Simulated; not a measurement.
# The substitutional impurity Ti_Mg in MgO (Fm-3m) at charge 0, part 3 of 3

Aim: the structure, spin and electronic states of Ti_Mg in MgO (Fm-3m) with charge 0. The model is a cell of 54 host atoms with 1 Mg taken out and 1 Ti put in.

Plane-wave PAW DFT, r2SCAN; relaxation and single points of a defect supercell.

So far. Step 2 (Geometry, r2SCAN): After 80 cycles the residual stands at 0.10, against 0.36 at cycle 41 and a least value of 0.0019. The cap of 80 cycles in the input ended the loop.

### Step 4. Single point on the relaxed structure

Level of this step: plane-wave PAW DFT, r2SCAN; single point of a neutral defect supercell on the structure relaxed with r2SCAN; PAW set soft_1.

The relaxed structure is kept and the sampling changed to a 2×2×2 shifted mesh. This run also reports how far each state near the gap is spread.

The sampling is now a 2×2×2 shifted mesh.

File q0.point/input.yaml:

```yaml
crystal:
  checkpoint: "../q0.relax_smeared.run"
  host: checkpoint
basis:
  ecutwfc: 500
  xc_grid: 2
hamiltonian:
  xc: r2scan
  pseudopotentials: { kind: paw, paw: { folder: soft_1 } }
kpoints:
  mp_grid: { grid: [2, 2, 2], shift: [0.5, 0.5, 0.5] }
scf:
  occupations: { method: fermi_dirac, width: 0.01 }
  max_iter: 80
output:
  forces: true
  eigenvalues: true
  charged_corrections:
    epsilon: 3.24
    static_epsilon: 10.37
    defect_position: [0.666667, 0.666667, 0.333333]
  eigenstates: { localisation: true }
  populations: true
  band_densities: [{ bands: [v1, v1] }, { bands: [c1, c1] }]
  write_density: true
  write_potential: true
  volumetric_format: npy
  elf: true
checkpoint:
  read: "../q0.relax_smeared.run"
  write: "../q0.point.run"
  compress: false
  write_wavefunctions: false
  write_every: 100000
```

Command:

```
$ dft run input.yaml --threads 4 --pin off --max-ram 15073MiB --backend cpu --events-out ev --progress --plain --runs-dir out
```

Numbers of over 12 decimals in the logs are rounded to 6 here.

Log:

```text
[...]
crystal.checkpoint: the structure is that of <dir>, a `relax` run, at its step 16: its result, under r2scan at a charge of 0 e; 54 atoms read, 0 with a starting moment; crystal.structure_sha256 for this input is
[...]
Crystal: 54 atoms, lattice volume = 502.776 Å³
Basis set: ecut = 500 eV, 12675 PW (Γ), exchange–correlation on 144×144×144 points (8 copies of the dense FFT grid, shifted against one another)
Bands: 271, of which v1, the nominal top of the filled ones, is band 217 counted from 1 (216 counted from 0)
Symmetry: 1 space group operations
[...]
k-points: 4 of 8 (time reversal used)
[...]
SCF iter   9: F=-68029.421686 eV  HF=-68029.421686 eV  |F-HF|=6.01e-9  |Δ(HF+E_count)|=   1.07e-8  Δρ=4.39e-6  dr2=3.60e-8  dr2_τ=4.04e-9  ethr=2.30e-11  ⟨swp⟩=5.0  Hψ=6012  notcnv=0
SCF 1 converged in 9 iterations: F = -68029.421686 eV  dr2 = 3.60e-8
[...]
SCF converged after 9 iterations
Free energy (F): -68029.421686 eV
[...]
Internal energy: -68029.417541 eV  (E = F + TS)
E sigma→0 (E₀):  -68029.419613 eV
Entropy (-TS):   -0.004145 eV (-0.077 meV/atom)
Fermi energy:    13.759057 eV
[...]
--- Forces (eV/Å), atoms counted from 1 ---
  atom   1  Mg     0.00021246     0.01170712     0.00109225
  atom   2  O     -0.00175103     0.00337441     0.00725168
  [... 12 atoms left out ...]
  atom  15  Mg    -0.00612935     0.01420497     0.01551229
  [... 12 atoms left out ...]
  atom  28  O     -0.01463132    -0.05619397    -0.02915839
  [... 3 atoms left out ...]
  atom  32  O     -0.01445350    -0.01892402    -0.05302989
  atom  33  Mg     0.00248701    -0.01496510    -0.01176626
  atom  34  O      0.08028501     0.02447359     0.03026484
  [... 9 atoms left out ...]
  atom  44  O     -0.09737734    -0.03263765    -0.02605662
  [... 1 atom left out ...]
  atom  46  O      0.01518819     0.02364150     0.05557088
  atom  47  Mg    -0.00263765    -0.01965799     0.02030584
  [... 2 atoms left out ...]
  atom  50  O      0.01445171     0.05150333     0.02732387
  atom  51  Ti     0.00650662    -0.00512303     0.00359121
  [... 3 atoms left out ...]
  max |Σ_I F_I| component: 2.12e-2 eV/Å
--- Band table (eV) ---
[...]
[... further k-points left out ...]
--- Löwdin populations: 54 sites ---
  site symbol       q [e]
     0     Mg      8.4351
     1      O      7.4252
  [... 12 atoms left out ...]
    14     Mg      8.4301
  [... 12 atoms left out ...]
    27      O      7.3288
  [... 3 atoms left out ...]
    31      O      7.3290
    32     Mg      8.4302
    33      O      7.2719
  [... 9 atoms left out ...]
    43      O      7.2707
  [... 1 atom left out ...]
    45      O      7.3289
    46     Mg      8.4303
  [... 2 atoms left out ...]
    49      O      7.3289
    50     Ti     11.2822
  [... 3 atoms left out ...]
  spilling = 0.008505 (of n_electrons = 434.000000)
--- Band densities, each state counted as filled ---
  window                                       electrons  max residual (eV)  cut levels
  bands: [v1, v1]                               2.000000             2.3e-9           0
  bands: [c1, c1]                               2.000000             7.9e-6           0
```

Run time: 87 s. Hardware: 4 threads of Intel Xeon Platinum 8259CL at 2.50GHz (Skylake/Cascade Lake), shared host; peak memory 3.6 GiB.

Under r2SCAN at a 2×2×2 shifted mesh the largest force component on this structure is 0.10 eV/Å.

States next to the filling edge at the first k-point, on the run's own zero (eigenstates.tsv). The participation number counts the atoms that a state is spread over, of 54; bands count from 0.

```csv
spin,band,energy (eV),occupation,participation,largest share on,share
both,211,7.423,2.00,29.3,O14,0.06
both,212,7.504,2.00,27.9,O24,0.05
both,213,7.514,2.00,26.6,O14,0.07
both,214,7.807,2.00,29.5,O14,0.05
both,215,7.819,2.00,29.0,O24,0.06
both,216,13.675,2.00,1.8,Ti51,0.74
both,217,13.793,0.06,1.7,Ti51,0.75
both,218,13.803,0.03,1.8,Ti51,0.74
both,219,14.025,0.00,53.5,Ti51,0.03
both,220,15.702,0.00,2.8,Ti51,0.59
both,221,15.996,0.00,43.2,Ti51,0.08
```

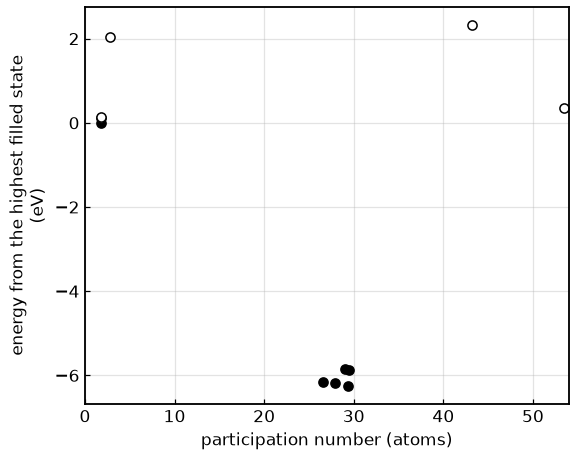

States next to the filling edge at the first k-point: energy against spread. Filled marks are occupied, open marks empty.

Under r2SCAN at the first k-point of a 2×2×2 shifted mesh, the highest filled state is spread over 2 of 54 atoms, and the lowest empty one, 0.12 eV above it, is spread over 2 of 54 atoms.

Valence electrons by atom (Löwdin), nearest atoms first, with the excess over far atoms of the same element, which can also hold differences between inequivalent host sites (the log counts sites from 0):

| atom | distance from the centre (Å) | electrons | excess |
| --- | --- | --- | --- |
| Ti51 | 0.01 | 11.282 | - |
| O34 | 2.05 | 7.272 | -0.153 |
| O44 | 2.05 | 7.271 | -0.154 |
| O28 | 2.20 | 7.329 | -0.096 |
| O46 | 2.20 | 7.329 | -0.096 |
| O32 | 2.20 | 7.329 | -0.096 |
| O50 | 2.20 | 7.329 | -0.096 |
| Mg33 | 2.95 | 8.430 | -0.006 |

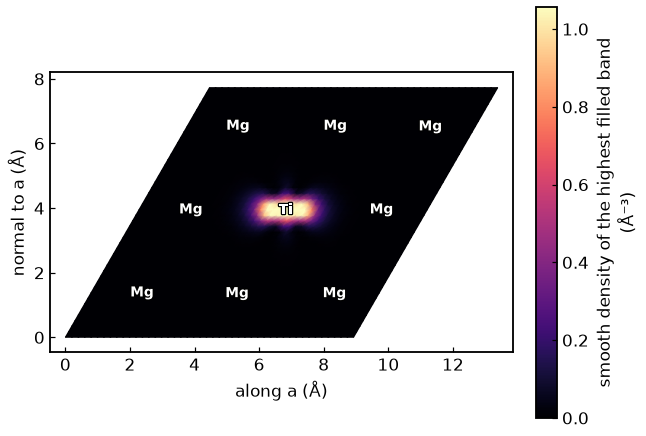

Smooth density of the highest filled band in the ac plane at fractional y = 0.667, through the centre, with atoms of Mg and Ti within 0.45 Å of it.

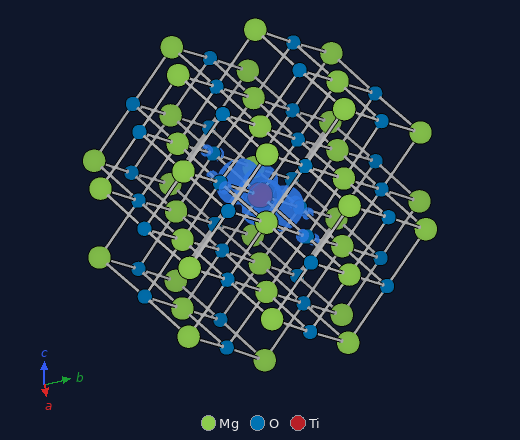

Surface of smooth density of the highest filled band = 0.074 Å⁻³, which holds about 70 % of the integral of its size. Atoms within 5.5 Å of the centre are drawn.

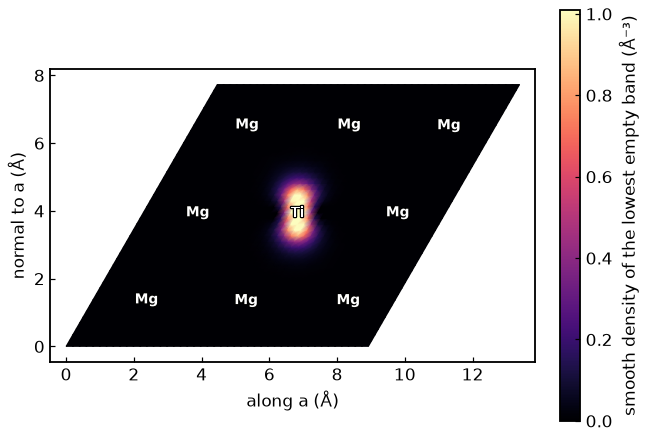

Smooth density of the lowest empty band in the ac plane at fractional y = 0.667, through the centre, with atoms of Mg and Ti within 0.45 Å of it.

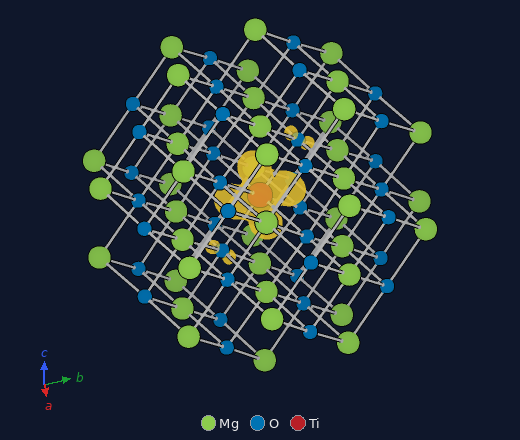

Surface of smooth density of the lowest empty band = 0.067 Å⁻³, which holds about 70 % of the integral of its size. Atoms within 5.5 Å of the centre are drawn.

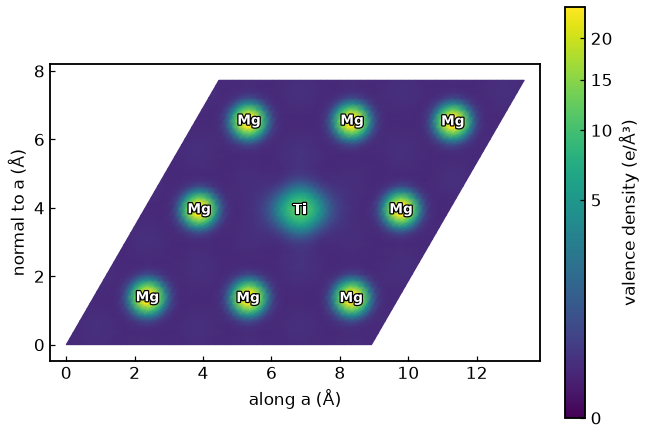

Valence density in the ac plane at fractional y = 0.667, through the centre, with atoms of Mg and Ti within 0.45 Å of it. It is the smooth field of the valence electrons, not physical close to the nuclei. The colour scale is stretched toward low values.

From the caveats of place-levels on the r2SCAN run of this state at a 2×2×2 shifted mesh, each cut to its opening words:

- charge 0: its alignment with the host at atomic sites is doubtful: the cell is too small to show whether the defect's potential has decayed: take a larger one

### Step 5. Results

```json
{
 "charge": "0",
 "total moment": "none, the run has no spin polarisation",
 "energy over the lowest state of this charge, uncorrected": "1.39 eV",
 "energy gained in the first finished relaxation of this state as set up": "1.00 eV, from the randomly displaced start",
 "largest displacement from the ideal sites": "0.10 Å",
 "neighbours of Ti51": "O 2.05, O 2.05, O 2.20, O 2.20, O 2.20, O 2.20 Å",
 "move of Ti51 off its site": "0.00 Å",
 "highest filled state at the first k-point": "spread over 2 of 54 atoms",
 "lowest empty state at the first k-point": "0.12 eV above it, spread over 2 of 54 atoms"
}
```

What this shows: At charge 0 the cell relaxes by 1.00 eV from its start (a figure that depends in part on that start) in its first finished relaxation; after the last one (r2SCAN) atoms stand up to 0.10 Å from the ideal sites; at the first k-point the highest filled state is spread over 2 of 54 atoms and the lowest empty one lies 0.12 eV above it. place-levels (r2SCAN) holds charge 0 at 2 μB (lowest) and 0 μB (1.39 eV over the lowest), and puts (+1/0) at 4.22 eV and (0/−1) at 5.68 eV (with band filling) above the valence top, with a gap of 5.68 eV. Another run of this charge, with another spin or start, lies 1.39 eV lower under r2SCAN at a 2×2×2 shifted mesh, so this is not the ground state. The energy fell by 1.001 eV from the randomly displaced start; against the sites as typed, O32 ends farthest off, by 0.10 Å, once the mean shift is taken out. Fixed occupations did not converge here, and a width of 0.01 eV did. Keep in mind: the images are only 8.9 Å apart; r2SCAN makes the gap too small and tends to spread out bound carriers.

[Logs are printed without paths, hosts, clocks, repeated set-up lines and the standing remarks that a program may print on its own settings, such as how far it seeks lower states.]

[Hosts, paths, dates, database ids (printed as entryN), source tags and the programs' standing remarks are cut or masked in the printed files.]

[A defect's name tells the site on which it was built; relaxed atoms can leave that site.]

[For some hosts the program warned that the k-mesh of the response run may be too coarse for force constants and the static dielectric constant; such warnings are not shown here.]
